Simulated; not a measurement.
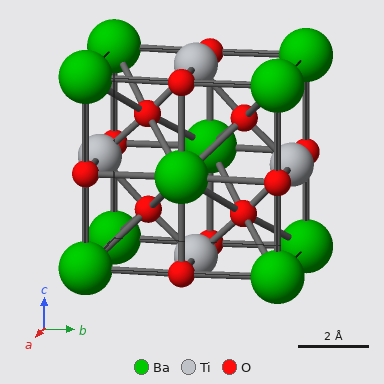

The image is a ball-and-stick drawing of a crystal, viewed slightly off an axis. The lines enclose the conventional unit cell; boundary atoms appear with their images.

BaTiO₃, space group Amm2 (No. 38), a = 4.08 Å, b = 5.65 Å, c = 5.65 Å, α = 90.00°, β = 90.00°, γ = 90.00°.

Method used: DFT r2SCAN+U, scalar-relativistic, plane waves, PAW. It ran with a 500 eV plane-wave basis, Brillouin-zone sampling on a 6×4×4 mesh, Gaussian smearing of 0.02 eV, U_eff = 4.00 eV on Ti d, no spin polarisation.

**Metal or not?**

A semiconductor at this level, with a gap of 2.75 eV.

**State the hydrostatic pressure.**

The computed pressure is -1.4 GPa (stretched: it would shrink). The stress isn't hydrostatic: its largest component is 4.3 GPa.

It goes back to a structure listed in the Materials Project. The cell was then strained or its atoms displaced on purpose. The program was used for an electronic-structure calculation on it.

Run time: the run behind this (10 atoms in its input, 2 SCF iterations) took 1.7 min on one thread of Intel Xeon 6975P-C (Granite Rapids), with a peak memory of 1 GiB. The host was shared with other jobs. The program was a development build.
